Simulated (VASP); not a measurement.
# The band structure of CdSe by LDA and TB-mBJ

Cadmoselite (CdSe) in the hexagonal space group P6₃mc; a = 4.250 Å and c = 6.942 Å. The same cell and path were run with LDA and TB-mBJ in VASP. Each set has its zero at its own valence-band top.

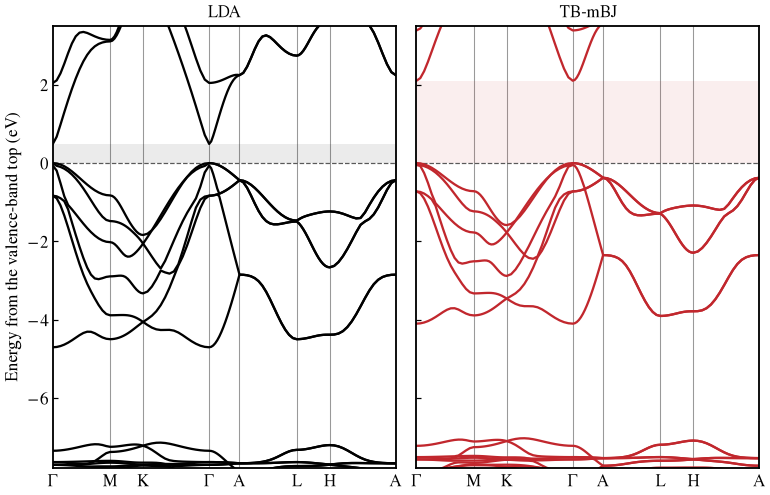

| functional | gap on the path (eV) | smallest vertical gap (eV) | valence top | conduction bottom |
| --- | --- | --- | --- | --- |
| LDA | 0.49 | 0.49 | Γ | Γ |
| TB-mBJ | 2.10 | 2.10 | Γ | Γ |

TB-mBJ gives the widest gap on this path, 2.10 eV, and LDA the narrowest, 0.49 eV: 1.61 eV apart. Both band edges stay at the same points. The run leaves out spin–orbit coupling, which splits some of these bands by up to a few tenths of an eV.

Values given without a source come from calculations.

What the underlying runs cost (VASP, SCF and bands, CdSe, 4 atoms, k-mesh 6×6×4, cutoff 400 eV), all on 4 MPI ranks of Intel Xeon 6975P-C (Granite Rapids), shared host:

| level | wall time |
| --- | --- |
| LDA | 23 s |
| TB-mBJ | 52 s |
